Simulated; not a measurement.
# BeSe+ (quartet): PBE0, B3LYP, r2SCAN0 over a scan of the distance Se1–Be2, cc-pVDZ

How well do these functionals follow the top wave-function level for BeSe+ (quartet) over a scan of the distance Se1–Be2?

Computed with an electronic-structure code, Gaussian basis. Level: cc-pVDZ, all electrons in the functionals.

The runs, in order: PBE0, B3LYP, r2SCAN0, at 1.897 Å; 2.097 Å; 2.340 Å; 2.560 Å; 2.793 Å; 3.306 Å; 3.704 Å; 4.281 Å; 5.231 Å; 6.468 Å; 7.806 Å.

40 further runs of the same task are left out: 18 for a known fault of the program, 17 that didn't finish, 5 set aside as unsound or not needed. Runs told in other sessions of the task aren't counted.

## 1. The system

The geometry derives from a PBE0/def2-TZVP stationary point (not a proven minimum). One bond is set to the value named and the two fragments are kept rigid. No spin-orbit coupling is included. The filled d shell of Se may be among the frozen orbitals whatever the setting's name suggests.

2 atoms, charge 1, spin multiplicity 4.

Atoms are counted from 1 here; the program's logs count them from 0.

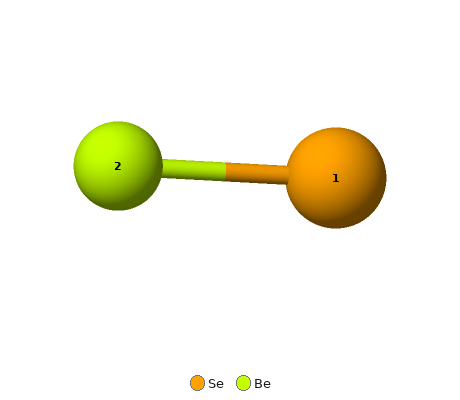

The structure; selenium orange, beryllium green; atoms are numbered from 1 in the order of the file.

Geometry (Å):

```xyz
2
charge 1, multiplicity 4
Se    0.0000    0.0000    0.0000
Be    0.0000    0.0000    2.3398
```

No dispersion term is added. B3LYP takes the VWN-RPA correlation.

The geometry shown and the zero of energy belong to the point 2.340 Å. The yardstick, FCI, and other wave-function levels (R restricted, U unrestricted, valence and pair active spaces) come from earlier runs.

## 2. PBE0, 1.897 Å

in.yaml reads:

```yaml
crystal:
  periodic: [false, false, false]
  atoms:
    - {symbol: Se, position_ang: [0.000000, 0.000000, 0.000000]}
    - {symbol: Be, position_ang: [0.000000, 0.000000, 1.897000]}
basis:
  gaussian: {orbitals: cc-pVDZ}
total_charge: 1
magnetization: {spin_polarized: true, initial_magnetization: 3}
hamiltonian: {xc: {name: PBE0}}
output: {orbitals: {seedname: orbitals}}
```

Launch:

```
$ dft run in.yaml --threads 1 --pin off --events-out ev --progress --plain --max-ram 2393MiB
```

Log, cut to the lines that bear on the results:

```text
Functional definition: PBE0
  name "PBE0"
  cite "Adamo & Barone, J. Chem. Phys. 110, 6158 (1999) doi:10.1063/1.478522"
  cite "Perdew, Burke & Ernzerhof, Phys. Rev. Lett. 77, 3865 (1996) doi:10.1103/PhysRevLett.77.3865"
  parent pbe
[...]
458 factors; integrals over basis functions are off by at most 9.6e-4 eV
[...]
mean field -65729.87137226 eV, -2415.5282196235 hartree, gradient 8.2e-5 eV, S^2 3.752932; 0 other end points of the search recorded, 0 dependent functions left out
reference -65729.87139627 eV, -2415.5282205060 hartree; 20, 17 occupied and 21, 24 virtual orbitals, 458 factors
Total energy: -65729.87139627 eV, -2415.5282205060 hartree
```

Run time: 1.1 s. Hardware: 1 thread of AMD EPYC 7B13, shared host.

From the report: ⟨S²⟩ of the determinant 3.753 (pure quartet: 3.75).

Orbitals, density, ELF and potential are computed afterwards from the orbital file.

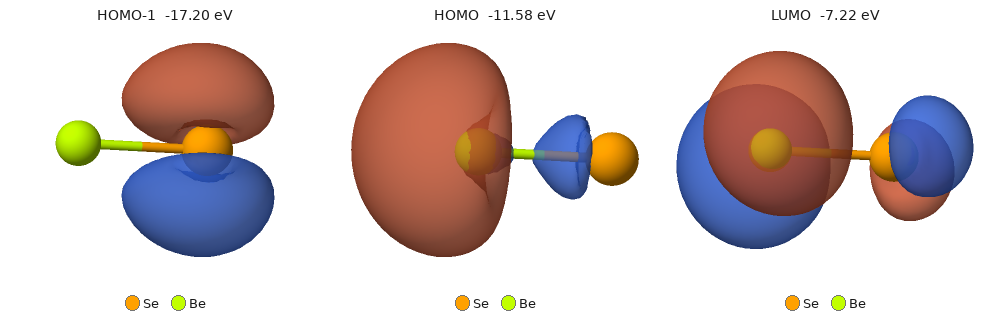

Frontier orbitals at PBE0/cc-pVDZ (alpha spin); each surface holds 70 % of the orbital's density, blue and red mark the sign.

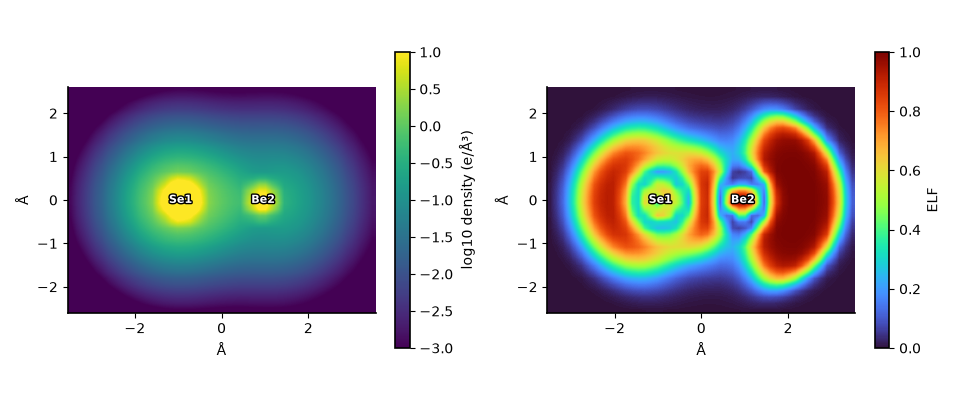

Density (left) and ELF (right) in a plane through or near 2 of the atoms.

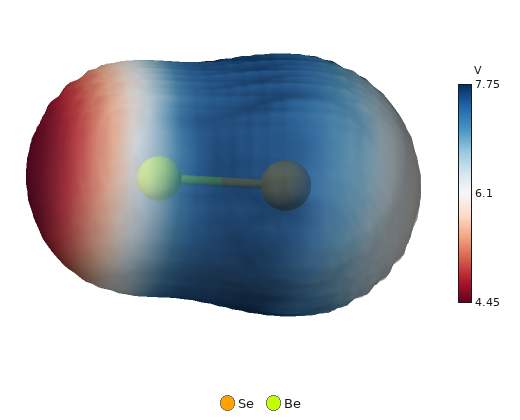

Electrostatic potential on the surface of density 0.002 e/bohr³; red is low, blue high. It runs from 4.45 V near Be2 to 7.75 V near Se1.

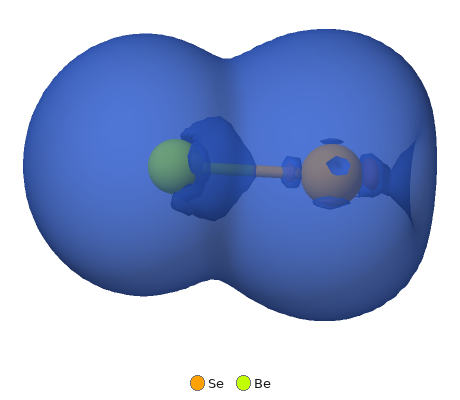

Spin density at ±0.02 e/Å³ (alpha excess blue, beta excess red).

## 3. PBE0, 2.097 Å

in.yaml reads:

```yaml
crystal:
  periodic: [false, false, false]
  atoms:
    - {symbol: Se, position_ang: [0.000000, 0.000000, 0.000000]}
    - {symbol: Be, position_ang: [0.000000, 0.000000, 2.097000]}
basis:
  gaussian: {orbitals: cc-pVDZ}
total_charge: 1
magnetization: {spin_polarized: true, initial_magnetization: 3}
hamiltonian: {xc: {name: PBE0}}
output: {forces: true, orbitals: {seedname: orbitals}}
```

The command is unchanged.

Log, cut to the lines that bear on the results:

```text
Functional definition: PBE0
  name "PBE0"
  cite "Adamo & Barone, J. Chem. Phys. 110, 6158 (1999) doi:10.1063/1.478522"
  cite "Perdew, Burke & Ernzerhof, Phys. Rev. Lett. 77, 3865 (1996) doi:10.1103/PhysRevLett.77.3865"
  parent pbe
[...]
458 factors; integrals over basis functions are off by at most 7.6e-4 eV
[...]
mean field -65730.53139629 eV, -2415.5524750593 hartree, gradient 1.8e-5 eV, S^2 3.753659; 0 other end points of the search recorded, 0 dependent functions left out
[...]
reference -65730.53142020 eV, -2415.5524759381 hartree; 20, 17 occupied and 21, 24 virtual orbitals, 458 factors
Total energy: -65730.53142020 eV, -2415.5524759381 hartree
Atom 0 at     0.000000     0.000000     0.000000 Å, force     0.000000     0.000000    -1.779201 eV/Å
Atom 1 at     0.000000     0.000000     2.097000 Å, force    -0.000000    -0.000000     1.779201 eV/Å
Dipole moment:     0.000000     0.000000     0.482823 e Å
```

It took 1.3 s on 1 thread of AMD EPYC 7B13, shared host.

From the report: ⟨S²⟩ of the determinant 3.754 (pure quartet: 3.75).

## 4. PBE0, 2.340 Å

in.yaml reads:

```yaml
crystal:
  periodic: [false, false, false]
  atoms:
    - {symbol: Se, position_ang: [0.000000, 0.000000, 0.000000]}
    - {symbol: Be, position_ang: [0.000000, 0.000000, 2.339800]}
basis:
  gaussian: {orbitals: cc-pVDZ}
total_charge: 1
magnetization: {spin_polarized: true, initial_magnetization: 3}
hamiltonian: {xc: {name: PBE0}}
output: {orbitals: {seedname: orbitals}}
```

Same command.

Log, cut to the lines that bear on the results:

```text
Functional definition: PBE0
  name "PBE0"
  cite "Adamo & Barone, J. Chem. Phys. 110, 6158 (1999) doi:10.1063/1.478522"
  cite "Perdew, Burke & Ernzerhof, Phys. Rev. Lett. 77, 3865 (1996) doi:10.1103/PhysRevLett.77.3865"
  parent pbe
[...]
459 factors; integrals over basis functions are off by at most 9.0e-4 eV
[...]
mean field -65730.70533847 eV, -2415.5588673163 hartree, gradient 2.2e-5 eV, S^2 3.755644; 0 other end points of the search recorded, 0 dependent functions left out
reference -65730.70536267 eV, -2415.5588682058 hartree; 20, 17 occupied and 21, 24 virtual orbitals, 459 factors
Total energy: -65730.70536267 eV, -2415.5588682058 hartree
```

Run time: 1.1 s. Hardware: 1 thread of AMD EPYC 7B13, shared host.

From the report: ⟨S²⟩ of the determinant 3.756 (pure quartet: 3.75).

## 5. PBE0, 2.560 Å

Changes to in.yaml since step 4:

```diff
@@ -4,3 +4,3 @@
     - {symbol: Se, position_ang: [0.000000, 0.000000, 0.000000]}
-    - {symbol: Be, position_ang: [0.000000, 0.000000, 2.339800]}
+    - {symbol: Be, position_ang: [0.000000, 0.000000, 2.560000]}
 basis:
```

Same command.

Log, cut to the lines that bear on the results:

```text
Functional definition: PBE0
  name "PBE0"
  cite "Adamo & Barone, J. Chem. Phys. 110, 6158 (1999) doi:10.1063/1.478522"
  cite "Perdew, Burke & Ernzerhof, Phys. Rev. Lett. 77, 3865 (1996) doi:10.1103/PhysRevLett.77.3865"
  parent pbe
[...]
456 factors; integrals over basis functions are off by at most 1.1e-3 eV
[...]
mean field -65730.60937972 eV, -2415.5553408976 hartree, gradient 7.4e-6 eV, S^2 3.758792; 0 other end points of the search recorded, 0 dependent functions left out
reference -65730.60940449 eV, -2415.5553418078 hartree; 20, 17 occupied and 21, 24 virtual orbitals, 456 factors
Total energy: -65730.60940449 eV, -2415.5553418078 hartree
```

Wall time 1.3 s (1 thread of AMD EPYC 7B13, shared host).

From the report: ⟨S²⟩ of the determinant 3.759 (pure quartet: 3.75).

From 2.340 Å: +0.096 eV.

## 6. PBE0, 2.793 Å

Changes to in.yaml since step 5:

```diff
@@ -4,3 +4,3 @@
     - {symbol: Se, position_ang: [0.000000, 0.000000, 0.000000]}
-    - {symbol: Be, position_ang: [0.000000, 0.000000, 2.560000]}
+    - {symbol: Be, position_ang: [0.000000, 0.000000, 2.793000]}
 basis:
```

The command is unchanged.

Log, cut to the lines that bear on the results:

```text
Functional definition: PBE0
  name "PBE0"
  cite "Adamo & Barone, J. Chem. Phys. 110, 6158 (1999) doi:10.1063/1.478522"
  cite "Perdew, Burke & Ernzerhof, Phys. Rev. Lett. 77, 3865 (1996) doi:10.1103/PhysRevLett.77.3865"
  parent pbe
[...]
456 factors; integrals over basis functions are off by at most 9.9e-4 eV
[...]
mean field -65730.41214698 eV, -2415.5480927279 hartree, gradient 1.7e-5 eV, S^2 3.763450; 1 other end points of the search recorded, 0 dependent functions left out
reference -65730.41217230 eV, -2415.5480936584 hartree; 20, 17 occupied and 21, 24 virtual orbitals, 456 factors
Total energy: -65730.41217230 eV, -2415.5480936584 hartree
```

It took 1.2 s on 1 thread of AMD EPYC 7B13, shared host.

From the report: ⟨S²⟩ of the determinant 3.763 (pure quartet: 3.75).

From 2.340 Å: +0.293 eV.

## 7. PBE0, 3.306 Å

in.yaml reads:

```yaml
crystal:
  periodic: [false, false, false]
  atoms:
    - {symbol: Se, position_ang: [0.000000, 0.000000, 0.000000]}
    - {symbol: Be, position_ang: [0.000000, 0.000000, 3.306000]}
basis:
  gaussian: {orbitals: cc-pVDZ}
total_charge: 1
magnetization: {spin_polarized: true, initial_magnetization: 3}
hamiltonian: {xc: {name: PBE0}}
output: {forces: true, orbitals: {seedname: orbitals}}
```

The command is unchanged.

Log, cut to the lines that bear on the results:

```text
Functional definition: PBE0
  name "PBE0"
  cite "Adamo & Barone, J. Chem. Phys. 110, 6158 (1999) doi:10.1063/1.478522"
  cite "Perdew, Burke & Ernzerhof, Phys. Rev. Lett. 77, 3865 (1996) doi:10.1103/PhysRevLett.77.3865"
  parent pbe
[...]
456 factors; integrals over basis functions are off by at most 6.9e-4 eV
[...]
mean field -65729.94361264 eV, -2415.5308744086 hartree, gradient 2.9e-5 eV, S^2 3.774488; 1 other end points of the search recorded, 0 dependent functions left out
[...]
reference -65729.94363843 eV, -2415.5308753563 hartree; 20, 17 occupied and 21, 24 virtual orbitals, 456 factors
Total energy: -65729.94363843 eV, -2415.5308753563 hartree
Atom 0 at     0.000000     0.000000     0.000000 Å, force     0.000000    -0.000000     0.818541 eV/Å
Atom 1 at     0.000000     0.000000     3.306000 Å, force    -0.000000    -0.000000    -0.818541 eV/Å
Dipole moment:    -0.000000     0.000000     1.656637 e Å
```

It took 1.3 s on 1 thread of AMD EPYC 7B13, shared host.

From the report: ⟨S²⟩ of the determinant 3.774 (pure quartet: 3.75).

From 2.340 Å: +0.762 eV.

## 8. PBE0, 3.704 Å

in.yaml reads:

```yaml
crystal:
  periodic: [false, false, false]
  atoms:
    - {symbol: Se, position_ang: [0.000000, 0.000000, 0.000000]}
    - {symbol: Be, position_ang: [0.000000, 0.000000, 3.704000]}
basis:
  gaussian: {orbitals: cc-pVDZ}
total_charge: 1
magnetization: {spin_polarized: true, initial_magnetization: 3}
hamiltonian: {xc: {name: PBE0}}
output: {orbitals: {seedname: orbitals}}
```

Launched as before.

Log, cut to the lines that bear on the results:

```text
Functional definition: PBE0
  name "PBE0"
  cite "Adamo & Barone, J. Chem. Phys. 110, 6158 (1999) doi:10.1063/1.478522"
  cite "Perdew, Burke & Ernzerhof, Phys. Rev. Lett. 77, 3865 (1996) doi:10.1103/PhysRevLett.77.3865"
  parent pbe
[...]
456 factors; integrals over basis functions are off by at most 3.4e-4 eV
[...]
mean field -65729.66389151 eV, -2415.5205948466 hartree, gradient 7.8e-6 eV, S^2 3.776814; 1 other end points of the search recorded, 0 dependent functions left out
reference -65729.66391732 eV, -2415.5205957949 hartree; 20, 17 occupied and 21, 24 virtual orbitals, 456 factors
Total energy: -65729.66391732 eV, -2415.5205957949 hartree
```

Run time: 1.2 s. Hardware: 1 thread of AMD EPYC 7B13, shared host.

From the report: ⟨S²⟩ of the determinant 3.777 (pure quartet: 3.75).

From 2.340 Å: +1.041 eV.

## 9. PBE0, 4.281 Å

in.yaml reads:

```yaml
crystal:
  periodic: [false, false, false]
  atoms:
    - {symbol: Se, position_ang: [0.000000, 0.000000, 0.000000]}
    - {symbol: Be, position_ang: [0.000000, 0.000000, 4.281000]}
basis:
  gaussian: {orbitals: cc-pVDZ}
total_charge: 1
magnetization: {spin_polarized: true, initial_magnetization: 3}
hamiltonian: {xc: {name: PBE0}}
output: {forces: true, orbitals: {seedname: orbitals}}
```

Launched as before.

Log, cut to the lines that bear on the results:

```text
Functional definition: PBE0
  name "PBE0"
  cite "Adamo & Barone, J. Chem. Phys. 110, 6158 (1999) doi:10.1063/1.478522"
  cite "Perdew, Burke & Ernzerhof, Phys. Rev. Lett. 77, 3865 (1996) doi:10.1103/PhysRevLett.77.3865"
  parent pbe
[...]
456 factors; integrals over basis functions are off by at most 2.3e-4 eV
[...]
mean field -65729.41449726 eV, -2415.5114297770 hartree, gradient 1.9e-5 eV, S^2 3.769117; 1 other end points of the search recorded, 0 dependent functions left out
[...]
reference -65729.41452348 eV, -2415.5114307407 hartree; 20, 17 occupied and 21, 24 virtual orbitals, 456 factors
Total energy: -65729.41452348 eV, -2415.5114307407 hartree
Atom 0 at     0.000000     0.000000     0.000000 Å, force     0.000000     0.000000     0.296173 eV/Å
Atom 1 at     0.000000     0.000000     4.281000 Å, force     0.000000    -0.000000    -0.296173 eV/Å
Dipole moment:     0.000000    -0.000000     2.177472 e Å
```

It took 1.4 s on 1 thread of AMD EPYC 7B13, shared host.

From the report: ⟨S²⟩ of the determinant 3.769 (pure quartet: 3.75).

From 2.340 Å: +1.291 eV.

## 10. PBE0, 5.231 Å

Changes to in.yaml since step 9:

```diff
@@ -4,3 +4,3 @@
     - {symbol: Se, position_ang: [0.000000, 0.000000, 0.000000]}
-    - {symbol: Be, position_ang: [0.000000, 0.000000, 4.281000]}
+    - {symbol: Be, position_ang: [0.000000, 0.000000, 5.231000]}
 basis:
```

Same command.

Log, cut to the lines that bear on the results:

```text
Functional definition: PBE0
  name "PBE0"
  cite "Adamo & Barone, J. Chem. Phys. 110, 6158 (1999) doi:10.1063/1.478522"
  cite "Perdew, Burke & Ernzerhof, Phys. Rev. Lett. 77, 3865 (1996) doi:10.1103/PhysRevLett.77.3865"
  parent pbe
[...]
456 factors; integrals over basis functions are off by at most 3.3e-4 eV
[...]
mean field -65729.27197030 eV, -2415.5061920079 hartree, gradient 4.0e-6 eV, S^2 3.756510; 3 other end points of the search recorded, 0 dependent functions left out
[...]
reference -65729.27199728 eV, -2415.5061929994 hartree; 20, 17 occupied and 21, 24 virtual orbitals, 456 factors
Total energy: -65729.27199728 eV, -2415.5061929994 hartree
Atom 0 at     0.000000     0.000000     0.000000 Å, force     0.000000    -0.000000     0.047151 eV/Å
Atom 1 at     0.000000     0.000000     5.231000 Å, force    -0.000000     0.000000    -0.047151 eV/Å
Dipole moment:    -0.000000    -0.000000     2.583056 e Å
```

It took 3.2 s on 1 thread of AMD EPYC 7B13, shared host.

From the report: ⟨S²⟩ of the determinant 3.757 (pure quartet: 3.75).

From 2.340 Å: +1.433 eV.

The fields below are evaluated on a grid from the run's orbitals.

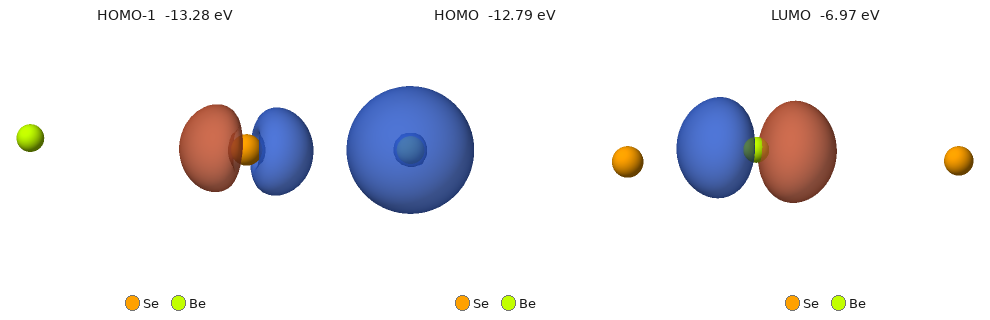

PBE0/cc-pVDZ orbitals (alpha spin) near the gap, drawn at the value that encloses 70 % of each; the two colours are the two signs.

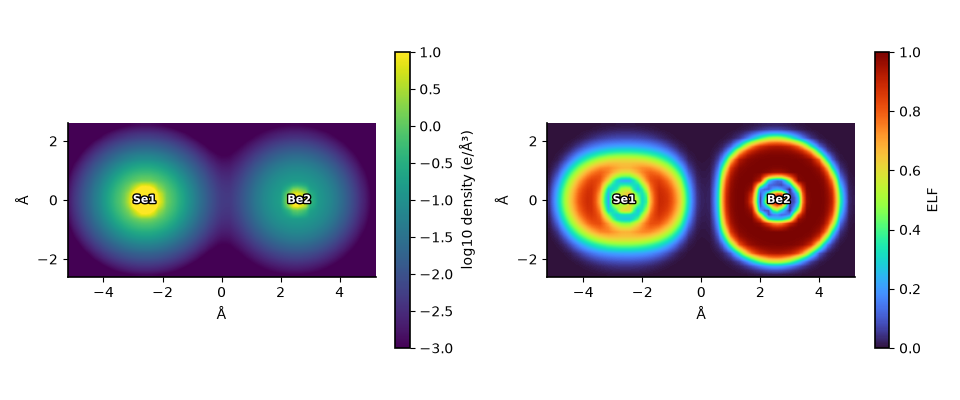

Density (left) and ELF (right) in a plane through or near 2 of the atoms.

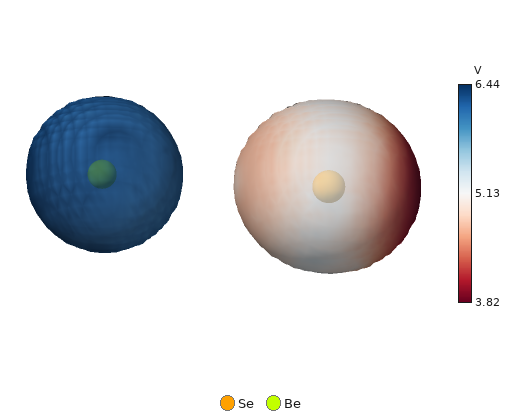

The potential that a unit positive charge feels on the 0.002 e/bohr³ surface, from 3.82 V near Se1 to 6.44 V near Be2.

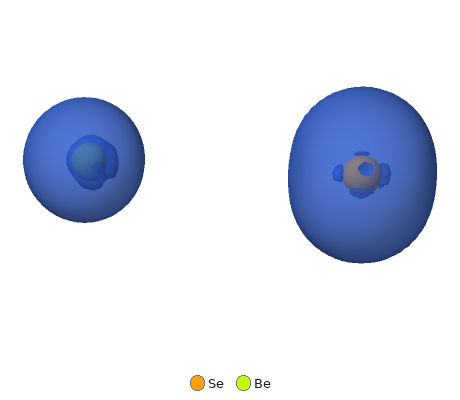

Spin density at ±0.03 e/Å³ (alpha excess blue, beta excess red).

## 11. PBE0, 6.468 Å

Changes to in.yaml since step 10:

```diff
@@ -4,3 +4,3 @@
     - {symbol: Se, position_ang: [0.000000, 0.000000, 0.000000]}
-    - {symbol: Be, position_ang: [0.000000, 0.000000, 5.231000]}
+    - {symbol: Be, position_ang: [0.000000, 0.000000, 6.468000]}
 basis:
```

Launched as before.

Log, cut to the lines that bear on the results:

```text
Functional definition: PBE0
  name "PBE0"
  cite "Adamo & Barone, J. Chem. Phys. 110, 6158 (1999) doi:10.1063/1.478522"
  cite "Perdew, Burke & Ernzerhof, Phys. Rev. Lett. 77, 3865 (1996) doi:10.1103/PhysRevLett.77.3865"
  parent pbe
[...]
456 factors; integrals over basis functions are off by at most 1.7e-4 eV
[...]
mean field -65729.27665685 eV, -2415.5063642354 hartree, gradient 1.7e-6 eV, S^2 3.752810; 9 other end points of the search recorded, 0 dependent functions left out
[...]
reference -65729.27668684 eV, -2415.5063653374 hartree; 20, 17 occupied and 21, 24 virtual orbitals, 456 factors
Total energy: -65729.27668684 eV, -2415.5063653374 hartree
Atom 0 at     0.000000     0.000000     0.000000 Å, force     0.000000     0.000000    -0.030828 eV/Å
Atom 1 at     0.000000     0.000000     6.468000 Å, force    -0.000000    -0.000000     0.030828 eV/Å
Dipole moment:    -0.000000    -0.000000     3.104088 e Å
```

It took 4.3 s on 1 thread of AMD EPYC 7B13, shared host.

From the report: ⟨S²⟩ of the determinant 3.753 (pure quartet: 3.75).

From 2.340 Å: +1.429 eV.

(Part 1 of 3 ends here.)
